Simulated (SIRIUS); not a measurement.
```xyz
8
Lattice="5.9315 0.0000 0.0000 0.0000 5.9315 0.0000 0.0000 0.0000 5.9315" Properties=species:S:1:pos:R:3 pbc="T T T"
Pb    0.0000    0.0000    0.0000
Pb    2.9657    2.9657    0.0000
Pb    2.9657    0.0000    2.9657
Pb    0.0000    2.9657    2.9657
S     2.9657    0.0000    0.0000
S     0.0000    2.9657    0.0000
S     0.0000    0.0000    2.9657
S     2.9657    2.9657    2.9657
```

Space group Fm-3m.

These are results of SIRIUS Kohn-Sham DFT of a periodic cell, PBE, spin-orbit coupling, all-electron FP-LAPW in SIRIUS 7.12.0, not measurements.

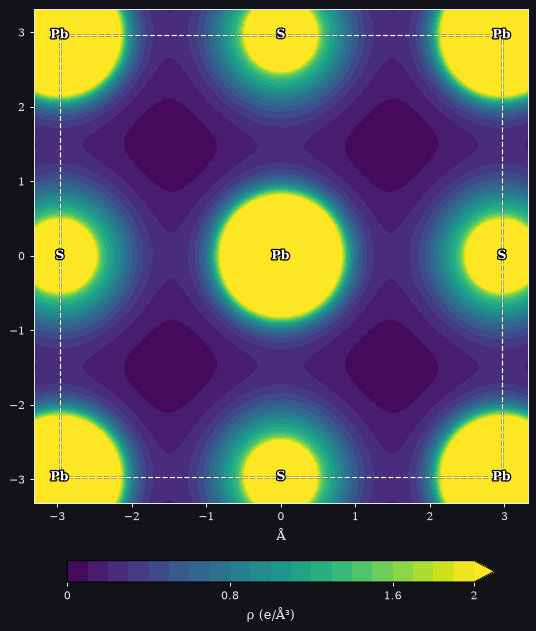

PbS. Total electron density on the (001) plane of the conventional cell.

> Interpret the plot.

Atoms in the plane: Pb and S.
Pb–S (2.97 Å): ρ at the midpoint is about 0.22 e/Å³.
Between the atoms the lowest density in this plane is 0.05 e/Å³.

The PBE band structure with spin-orbit coupling behind this (2 atoms in its input) needed 2.5 min on one thread of Arm Neoverse V1. The host was shared with other jobs.
